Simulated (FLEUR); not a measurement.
# FeCo (Wairauite): magnetism against the volume, part 2 of 3

How does the volume change the magnetic state of FeCo (Wairauite)?

FLEUR MaX-R8.1; PBE; all-electron FLAPW, Dirac cores, scalar-relativistic bands.

So far, largest spin moment in the muffin-tin sphere (μB): step 2 (factor 1, start ferro ++) 2.85; step 3 (factor 1, start antiferro q=(0,1/2,1/2) +-+-) 2.74.

### Step 4. Factor 1, start no spin polarisation

The k list default-1 (kpts.xml, not shown) is a Γ-centred 10×10×10 mesh.

Input file inp.xml:

```
<?xml version="1.0" encoding="UTF-8" standalone="no"?>
<fleurInput fleurInputVersion="0.39">
   <comment>
      FeCo
   </comment>
   <calculationSetup>
      <cutoffs Kmax="3.76" Gmax="11.3" GmaxXC="11.3" numbands="0"/>
      <scfLoop itmax="110" minDistance="0.00002" maxIterBroyd="15" imix="Anderson" alpha="0.05" precondParam="0.0" spinf="2.0" sdNocoIR="T"/>
      <coreElectrons ctail="T" frcor="F" kcrel="0" coretail_lmax="0"/>
      <xcFunctional name="pbe" relativisticCorrections="F"/>
      <magnetism jspins="1"/>
      <soc l_soc="F" theta="0.0" phi="0.0" spav="F"/>
      <expertModes spex="0" secvar="F"/>
      <geometryOptimization l_f="F" forcealpha="1.0" forcemix="BFGS" epsdisp="0.00001" epsforce="0.00001"/>
      <ldaU l_linMix="F" mixParam="0.05" spinf="1.0"/>
   </calculationSetup>
   <cell>
      <bzIntegration valenceElectrons="33.0" mode="hist" fermiSmearingEnergy="0.00183747">
         <kPointListSelection listName="default-1"/>
         <xi:include xmlns:xi="http://www.w3.org/2001/XInclude" href="kpts.xml"> </xi:include>
      </bzIntegration>
      <xi:include xmlns:xi="http://www.w3.org/2001/XInclude" href="sym.xml"> </xi:include>
      <bulkLattice scale="1.0">
         <bravaisMatrix>
            <row-1>    5.3989475379821998     0.0000000000000000     0.0000000000000000</row-1>
            <row-2>    0.0000000000000000     5.3989475379821998     0.0000000000000000</row-2>
            <row-3>    0.0000000000000000     0.0000000000000000     5.3989475379821998</row-3>
         </bravaisMatrix>
      </bulkLattice>
   </cell>
   <atomSpecies>
      <species name="Iron (Fe)" element="Fe" atomicNumber="26">
         <mtSphere radius="2.18" gridPoints="721" logIncrement="0.017"/>
         <atomicCutoffs lmax="8" lnonsphr="6"/>
         <electronConfig flipSpins="F">
            <coreConfig>(1s1/2) (2s1/2) (2p1/2) (2p3/2)</coreConfig>
            <valenceConfig>(3s1/2) (3p1/2) (3p3/2) (4s1/2) (3d3/2) (3d5/2)</valenceConfig>
            <stateOccupation state="(3d3/2)" spinUp="1.200000" spinDown="1.200000"/>
            <stateOccupation state="(3d5/2)" spinUp="1.800000" spinDown="1.800000"/>
         </electronConfig>
         <energyParameters s="4" p="4" d="3" f="4"/>
         <lo type="SCLO" l="0" n="3" eDeriv="0"/>
         <lo type="SCLO" l="1" n="3" eDeriv="0"/>
      </species>
      <species name="Cobalt (Co)" element="Co" atomicNumber="27">
         <mtSphere radius="2.18" gridPoints="721" logIncrement="0.017"/>
         <atomicCutoffs lmax="8" lnonsphr="6"/>
         <electronConfig flipSpins="F">
            <coreConfig>(1s1/2) (2s1/2) (2p1/2) (2p3/2)</coreConfig>
            <valenceConfig>(3s1/2) (3p1/2) (3p3/2) (4s1/2) (3d3/2) (3d5/2)</valenceConfig>
            <stateOccupation state="(3d3/2)" spinUp="1.400000" spinDown="1.400000"/>
            <stateOccupation state="(3d5/2)" spinUp="2.100000" spinDown="2.100000"/>
         </electronConfig>
         <energyParameters s="4" p="4" d="3" f="4"/>
         <lo type="SCLO" l="0" n="3" eDeriv="0"/>
         <lo type="SCLO" l="1" n="3" eDeriv="0"/>
      </species>
   </atomSpecies>
   <atomGroups>
      <atomGroup species="Iron (Fe)">
         <relPos label="                   1">1.000/2.000 1.000/2.000 1.000/2.000</relPos>
         <force calculate="T" relaxXYZ="TTT"/>
      </atomGroup>
      <atomGroup species="Cobalt (Co)">
         <relPos label="                   2">.0000000000 .0000000000 .0000000000</relPos>
         <force calculate="T" relaxXYZ="TTT"/>
      </atomGroup>
   </atomGroups>
   <output dos="F" band="F" slice="F">
      <bandDOS minEnergy="-.5*Htr" maxEnergy="0.5*Htr" sigma="0.015" storeEVData="T"/>
      <plotting iplot="0" polar="F">
         <plot TwoD="T" vec1="  1.0  0.0  0.0" vec2="  0.0  1.0  0.0" vec3="  0.0  0.0  1.0" zero="  0.0  0.0  0.0" file="plot"/>
      </plotting>
      <moessbauerParams electricFieldGradient="F" isomerShift="F" coreHyperfine="F" valenceHyperfine="F"/>
   </output>
</fleurInput>
```

Input file crystal.txt:

```
FeCo
&input film=F cartesian=F /
2.85700000000  0.00000000000  0.00000000000
0.00000000000  2.85700000000  0.00000000000
0.00000000000  0.00000000000  2.85700000000
1.8897261246
1.0 1.0 1.0

2
26 0.50000000000  0.50000000000  0.50000000000
27 0.00000000000  0.00000000000  0.00000000000

&kpt div1=10 div2=10 div3=10 gamma=T /
```

Started as:

```
OMP_NUM_THREADS=1 inpgen -f crystal.txt > inpgen.log  # inp.xml is then edited as shown
OMP_NUM_THREADS=1 mpirun -n 4 fleur_MPI > fleur.log
```

Output:

```text
[banner, memory and clock lines left out]
Welcome to FLEUR        (www.flapw.de)
      MaX-Release 8.1          (www.max-centre.eu)

 ========== k-point set info ==========
 Selected k-point list: default-1
 k-point list type: mesh
 10 x 10 x 10
 Number of k points: 56

 [... set-up left out ...]
 Iteration:     1   Distance:      21.53300543 me/bohr^3
 Iteration:     2   Distance:      13.72114954 me/bohr^3
 Iteration:     3   Distance:       8.50054944 me/bohr^3
 Iteration:     4   Distance:       5.79361364 me/bohr^3
 Iteration:     5   Distance:       7.49059609 me/bohr^3
[...]
<FermiEnergy value="0.3471063358" units="Htr"/>
         [... left out ...]
         <totalEnergy value="    -2666.2354336701" units="Htr">
            <sumOfEigenvalues value="    -1537.7642481834">
               <coreElectrons value="-1510.0863867105"/>
               <valenceElectrons value="-27.6778614729"/>
            </sumOfEigenvalues>
         [... left out ...]
            <freeEnergy value="-2666.2379657357"/>
            <extrapolationTo0K value="-2666.2366997029"/>
         </totalEnergy>
         <densityConvergence units="me/bohr^3">
            <chargeDensity spin="1" distance="0.0000057921"/>
         </densityConvergence>
      </iteration>
```

Wall time 4.5 s (4 MPI ranks of Arm Neoverse V2, shared host); peak memory 0.18 GiB; 18 s of CPU time.

Read from the output:

```yaml
free_energy: -72552.0311 eV
program_s_band_gap_on_this_mesh_in_a_metal_only_a_level_spacing: 0.009401 eV
final_state: non-magnetic (no spin polarisation)
```

### Step 5. Factor 1.12, start ferro ++

The farthest finished point is shown in full.

Changes to inp.xml since step 4:

```diff
@@ -10,3 +10,3 @@
       <xcFunctional name="pbe" relativisticCorrections="F"/>
-      <magnetism jspins="1"/>
+      <magnetism jspins="2"/>
       <soc l_soc="F" theta="0.0" phi="0.0" spav="F"/>
@@ -24,5 +24,5 @@
          <bravaisMatrix>
-            <row-1>    5.3989475379821998     0.0000000000000000     0.0000000000000000</row-1>
-            <row-2>    0.0000000000000000     5.3989475379821998     0.0000000000000000</row-2>
-            <row-3>    0.0000000000000000     0.0000000000000000     5.3989475379821998</row-3>
+            <row-1>    5.6068006494395286     0.0000000000000000     0.0000000000000000</row-1>
+            <row-2>    0.0000000000000000     5.6068006494395286     0.0000000000000000</row-2>
+            <row-3>    0.0000000000000000     0.0000000000000000     5.6068006494395286</row-3>
          </bravaisMatrix>
@@ -31,3 +31,3 @@
    <atomSpecies>
-      <species name="Iron (Fe)" element="Fe" atomicNumber="26">
+      <species name="Iron (Fe) 2.801" element="Fe" atomicNumber="26">
          <mtSphere radius="2.18" gridPoints="721" logIncrement="0.017"/>
@@ -37,4 +37,4 @@
             <valenceConfig>(3s1/2) (3p1/2) (3p3/2) (4s1/2) (3d3/2) (3d5/2)</valenceConfig>
-            <stateOccupation state="(3d3/2)" spinUp="1.200000" spinDown="1.200000"/>
-            <stateOccupation state="(3d5/2)" spinUp="1.800000" spinDown="1.800000"/>
+            <stateOccupation state="(3d3/2)" spinUp="1.4005" spinDown="0.9995"/>
+            <stateOccupation state="(3d5/2)" spinUp="3.0" spinDown="0.6"/>
          </electronConfig>
@@ -44,3 +44,3 @@
       </species>
-      <species name="Cobalt (Co)" element="Co" atomicNumber="27">
+      <species name="Cobalt (Co2.000" element="Co" atomicNumber="27">
          <mtSphere radius="2.18" gridPoints="721" logIncrement="0.017"/>
@@ -50,4 +50,4 @@
             <valenceConfig>(3s1/2) (3p1/2) (3p3/2) (4s1/2) (3d3/2) (3d5/2)</valenceConfig>
-            <stateOccupation state="(3d3/2)" spinUp="1.400000" spinDown="1.400000"/>
-            <stateOccupation state="(3d5/2)" spinUp="2.100000" spinDown="2.100000"/>
+            <stateOccupation state="(3d3/2)" spinUp="1.5" spinDown="1.3"/>
+            <stateOccupation state="(3d5/2)" spinUp="3.0" spinDown="1.2"/>
          </electronConfig>
@@ -59,3 +59,3 @@
    <atomGroups>
-      <atomGroup species="Iron (Fe)">
+      <atomGroup species="Iron (Fe) 2.801">
          <relPos label="                   1">1.000/2.000 1.000/2.000 1.000/2.000</relPos>
@@ -63,3 +63,3 @@
       </atomGroup>
-      <atomGroup species="Cobalt (Co)">
+      <atomGroup species="Cobalt (Co2.000">
          <relPos label="                   2">.0000000000 .0000000000 .0000000000</relPos>
```

Input file crystal.txt:

```
FeCo
&input film=F cartesian=F /
2.96699112980  0.00000000000  0.00000000000
0.00000000000  2.96699112980  0.00000000000
0.00000000000  0.00000000000  2.96699112980
1.8897261246
1.0 1.0 1.0

2
26 0.50000000000  0.50000000000  0.50000000000 : 2.801
27 0.00000000000  0.00000000000  0.00000000000 : 2.000

&kpt div1=10 div2=10 div3=10 gamma=T /
```

Output:

```text
[banner, memory and clock lines left out]
Welcome to FLEUR        (www.flapw.de)
      MaX-Release 8.1          (www.max-centre.eu)

 ========== k-point set info ==========
 Selected k-point list: default-1
 k-point list type: mesh
 10 x 10 x 10
 Number of k points: 56

 [... set-up left out ...]
 Iteration:     1   Distance:      16.92015534 me/bohr^3
 Iteration:     2   Distance:      12.02257293 me/bohr^3
 Iteration:     3   Distance:      11.61409795 me/bohr^3
 Iteration:     4   Distance:       7.67557152 me/bohr^3
 Iteration:     5   Distance:       2.56371667 me/bohr^3
[...]
<sumOfEigenvalues value="    -1540.3277800240">
               <coreElectrons value="-1510.9785855466"/>
               <valenceElectrons value="-29.3491944774"/>
            </sumOfEigenvalues>
         [... left out ...]
            <freeEnergy value="-2666.2759578710"/>
            <extrapolationTo0K value="-2666.2757898506"/>
         </totalEnergy>
         <densityConvergence units="me/bohr^3">
            <chargeDensity spin="1" distance="0.0000063685"/>
            <chargeDensity spin="2" distance="0.0000110799"/>
            <overallChargeDensity distance="0.0000119826"/>
            <spinDensity distance="0.0000135300"/>
         </densityConvergence>
      </iteration>
```

The job ended after 10 s (4 MPI ranks; peak memory 0.2 GiB).

Spin moment in the muffin-tin sphere by atom:

```
atom  spin moment in the muffin-tin sphere (μB)
 Fe1                                       2.97
 Co2                                       1.89
```

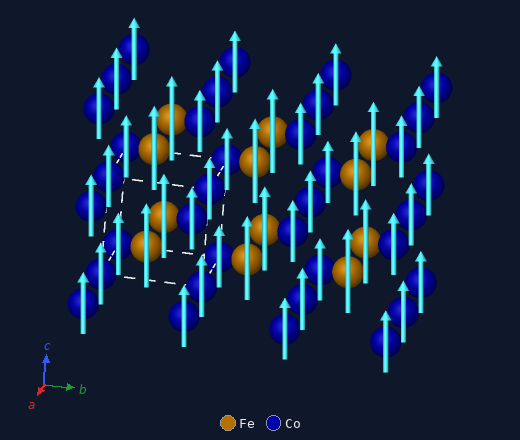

Spin moment in the muffin-tin sphere as arrows, the longest 2.97 μB. Up and down stand for the sign. Arrows give size and sign along the axis of quantisation, drawn up and down the page. 2×3×2 cells are drawn. Some periodic images of atoms are drawn too.

Numbers from this step:

```
free energy                                                       : -72553.0649 eV
program's band gap on this mesh (in a metal only a level spacing) : 0.005779 eV
magnetization                                                     : 4.716 μB
final state                                                       : ferromagnetic
```

After 20 cycles the largest moment stands at 2.97 μB.

[end of part 2 of 3]

[Logs and program files are shortened in this print: banners, set-up blocks, solver, clock and traceback lines can be left out without a mark of their own.]

[Logs are printed without paths, hosts, clocks, repeated set-up lines and the standing remarks that a program may print on its own settings, such as how far it seeks lower states.]

[Hosts, paths, dates, database ids (printed as entryN), source tags and the programs' standing remarks are cut or masked in the printed files.]

[Where a cell is said to come from a database of computed structures, the database is the Materials Project.]
